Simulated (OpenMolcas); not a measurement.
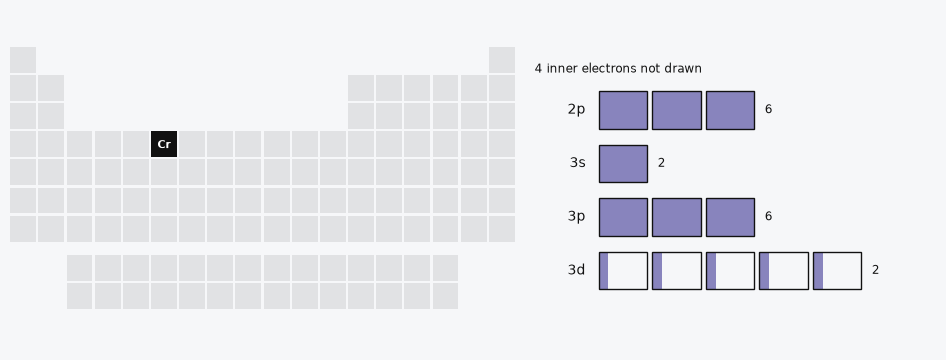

*Left, the place of chromium in the periodic table; right, the outer shells of the leading configuration of the lowest level: a box for each of the 2l + 1 orbitals, shaded by the share of the shell that is filled, with the electron count at the right.*

Multiconfigurational calculation for Cr⁴⁺

Cr⁴⁺, among 6 point charges of −1 e at 2.03 Å, trigonal antiprism (D3d), axial distortion 1.04, whose field is part of the energies. Computed at this level: state-averaged SS-CASPT2, IPEA shift 0.25, imaginary shift 0.1 hartree, closed shells 3s 3p correlated, active space 2 electrons in the shell 3d, basis ANO-RCC-VTZP, DKH2 scalar Hamiltonian, spin-orbit coupling by RASSI with atomic mean-field integrals (OpenMolcas).

The input:
```
&GATEWAY
Coord
1

Cr 0.0 0.0 0.0
Basis=ANO-RCC-VTZP
Group=XYZ
NoMove
AngMom=0.0 0.0 0.0
AMFI
XField
3 Angstrom 0
0.000000 1.701053 1.107844 -1.000000
1.473155 -0.850527 1.107844 -1.000000
1.473155 0.850527 -1.107844 -1.000000
&SEWARD
&RASSCF
FileOrb=start.orb
Symmetry=1
Spin=3
nActEl=2 0 0
Inactive=3 6
Ras2=5 0
CIRoot=10 10 1
SDav=10
CIMx=300
Iter=120 100
PrWF=0.3
OrbListing=Nothing
MaxOrb=0
>>> COPY $Project.JobIph JOB001
&RASSCF
FileOrb=start.orb
Symmetry=1
Spin=1
nActEl=2 0 0
Inactive=3 6
Ras2=5 0
CIRoot=15 15 1
SDav=15
CIMx=300
Iter=120 100
PrWF=0.3
OrbListing=Nothing
MaxOrb=0
>>> COPY $Project.JobIph JOB002
&RASSI
NrOfJobIphs=2 10 15
1 2 3 4 5 6 7 8 9 10
1 2 3 4 5 6 7 8 9 10 11 12 13 14 15
IphNames
JOB001
JOB002
EJob
SpinOrbit
DIPRint=1.0
SOCoupling=1000.0
Subsets=2
Property=9
'ANGMOM' 1 'ANGMOM' 2 'ANGMOM' 3 'MLTPL  1' 1 'MLTPL  1' 2 'MLTPL  1' 3
'AMFI' 1 'AMFI' 2 'AMFI' 3
SOProperty=3
'ANGMOM' 1 'ANGMOM' 2 'ANGMOM' 3
>>> COPY JOB001 $Project.JobIph
&CASPT2
Multistate=10 1 2 3 4 5 6 7 8 9 10
NoMult
Frozen=2 3
IPEA=0.25
Imaginary=0.1
MaxIter=60
WThr=0.0 0.3 0.05
PrWF=0.5
NoMix
>>> COPY JOB002 $Project.JobIph
&CASPT2
Multistate=15 1 2 3 4 5 6 7 8 9 10 11 12 13 14 15
NoMult
Frozen=2 3
IPEA=0.25
Imaginary=0.1
MaxIter=60
WThr=0.0 0.3 0.05
PrWF=0.5
NoMix
```

The file start.orb holds starting orbitals from an earlier step. A driver script formed the levels outside the program, from RASSI's spin-orbit matrix and the CASPT2 energies (for multi-state variants, the effective Hamiltonian), averaged over the components of each term or state. The log and the time are those of the CASPT2 step.

Output (extracts):
```
--- CASPT2 ---
Orbital specifications:
      -----------------------

      Symmetry species                           1   2
                                                ag  au
      Frozen orbitals                            2   3
      Inactive orbitals                          1   3
      Active orbitals                            5   0
      Secondary orbitals                        22  23
      Deleted orbitals                           0   0
      Number of basis functions                 30  29
Type of calculation                        SS-CASPT2
      Fock operator                              state-specific
      IPEA shift                                 0.25
      Real shift                                 0.00
      Imaginary shift                            0.10
      The input orbitals will be transformed to quasi-canonical
Reference energy:       -1052.2658060222
      E2 (Non-variational):      -0.2982777878
      Shift correction:          -0.0000603247
      E2 (Variational):          -0.2983381126
      Total energy:           -1052.5641441348
      Residual norm:              0.0000000593
      Reference weight:           0.96229
      Contributions to the CASPT2 correlation energy
      Active & Virtual Only:         -0.0054322861
      One Inactive Excited:          -0.1091794239
      Two Inactive Excited:          -0.1836660778
Reference energy:       -1052.2657110675
      E2 (Non-variational):      -0.2997070208
      Shift correction:          -0.0000615962
      E2 (Variational):          -0.2997686170
      Total energy:           -1052.5654796845
      Residual norm:              0.0000001009
      Reference weight:           0.96187
      Contributions to the CASPT2 correlation energy
      Active & Virtual Only:         -0.0055387036
      One Inactive Excited:          -0.1100971934
      Two Inactive Excited:          -0.1840711238
::    CASPT2 Root  1     Total energy:  -1052.56414413
::    CASPT2 Root  2     Total energy:  -1052.56547968
::    CASPT2 Root  3     Total energy:  -1052.56513105
::    CASPT2 Root  4     Total energy:  -1052.56259680
::    CASPT2 Root  5     Total energy:  -1052.56235396
::    CASPT2 Root  6     Total energy:  -1052.56209688
::    CASPT2 Root  7     Total energy:  -1052.55223987
::    CASPT2 Root  8     Total energy:  -1052.49170147
::    CASPT2 Root  9     Total energy:  -1052.49193905
::    CASPT2 Root 10     Total energy:  -1052.48723694
--- CASPT2 ---
Orbital specifications:
      -----------------------

      Symmetry species                           1   2
                                                ag  au
      Frozen orbitals                            2   3
      Inactive orbitals                          1   3
      Active orbitals                            5   0
      Secondary orbitals                        22  23
      Deleted orbitals                           0   0
      Number of basis functions                 30  29
Type of calculation                        SS-CASPT2
      Fock operator                              state-specific
      IPEA shift                                 0.25
      Real shift                                 0.00
      Imaginary shift                            0.10
      The input orbitals will be transformed to quasi-canonical
Reference energy:       -1052.1916487735
      E2 (Non-variational):      -0.3157373011
      Shift correction:          -0.0000729166
      E2 (Variational):          -0.3158102177
      Total energy:           -1052.5074589912
      Residual norm:              0.0000001787
      Reference weight:           0.95804
      Contributions to the CASPT2 correlation energy
      Active & Virtual Only:         -0.0138794887
      One Inactive Excited:          -0.1089519992
      Two Inactive Excited:          -0.1929058132
Reference energy:       -1052.1916487714
      E2 (Non-variational):      -0.3159933719
      Shift correction:          -0.0000731531
      E2 (Variational):          -0.3160665250
      Total energy:           -1052.5077152964
      Residual norm:              0.0000001829
      Reference weight:           0.95797
      Contributions to the CASPT2 correlation energy
      Active & Virtual Only:         -0.0138841953
      One Inactive Excited:          -0.1090713438
      Two Inactive Excited:          -0.1930378328
::    CASPT2 Root  1     Total energy:  -1052.50745899
::    CASPT2 Root  2     Total energy:  -1052.50771530
::    CASPT2 Root  3     Total energy:  -1052.50617080
::    CASPT2 Root  4     Total energy:  -1052.50439881
::    CASPT2 Root  5     Total energy:  -1052.50458327
::    CASPT2 Root  6     Total energy:  -1052.46748704
::    CASPT2 Root  7     Total energy:  -1052.46528318
::    CASPT2 Root  8     Total energy:  -1052.46496068
::    CASPT2 Root  9     Total energy:  -1052.46355620
::    CASPT2 Root 10     Total energy:  -1052.46387265
::    CASPT2 Root 11     Total energy:  -1052.46186965
::    CASPT2 Root 12     Total energy:  -1052.46200155
::    CASPT2 Root 13     Total energy:  -1052.45638870
::    CASPT2 Root 14     Total energy:  -1052.45611106
::    CASPT2 Root 15     Total energy:  -1052.32681870
```

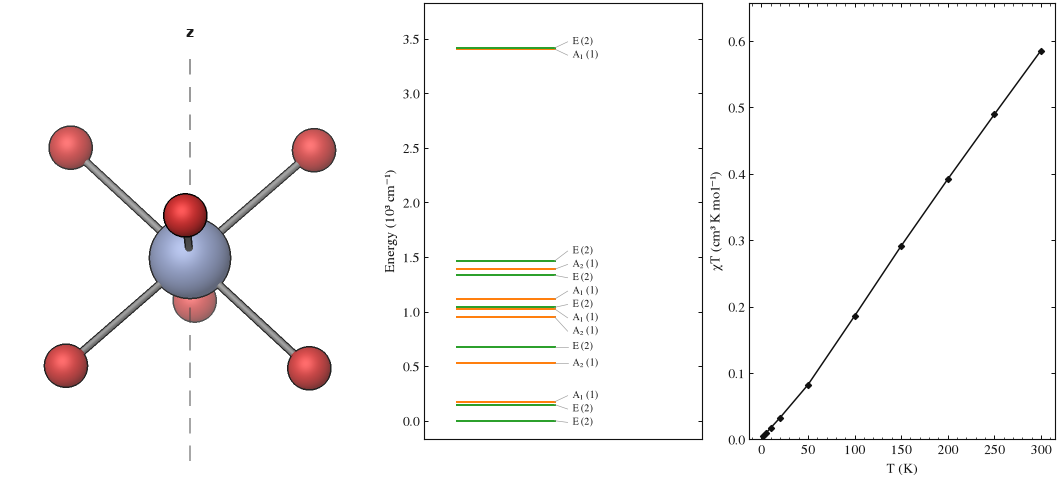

*Cr⁴⁺ (3d²) among 6 point charges of −1 e at 2.03 Å, arranged as: trigonal antiprism (D3d), axial distortion 1.04, with its levels and susceptibility. Labels give the representation in O, Td, D4 or D3 as the site allows (double group for half-integer spin) where it could be assigned and, in brackets, the degeneracy; spin-free states, where drawn, share the zero of the spin-orbit levels. Powder susceptibility by Van Vleck's formula.*

The ground level is E, doubly degenerate, 100 % from states of spin multiplicity 3. Its principal g values are 0.00, 0.00 and 0.24, easy-axis. The next level lies at 148 cm⁻¹ (E). χT is close to 0 cm³ K mol⁻¹ at 2 K and 0.586 at 300 K, an effective moment of 2.16 μB.

Summary:

- outcome: converged
- energy of the lowest spin-free term: −1052.56531 hartree
- energy of the lowest spin-orbit level: −1052.56740 hartree
- CASPT2 correlation energy: −0.2995 hartree
- largest spread among components of a term: 76.5 cm⁻¹
- lowest reference weight: 0.952
- hardware: 1 CPU thread, shared host
- wall time: 3.2 s

Remarks:

The components of ³E, which symmetry makes degenerate, are split by 77 cm⁻¹ in CASPT2, and those of 6 more by over 50 cm⁻¹. This is an artefact; the levels of such states rest on averages and are uncertain by about as much. Caveats: point charges lack covalency, field too small at true ligand charges.
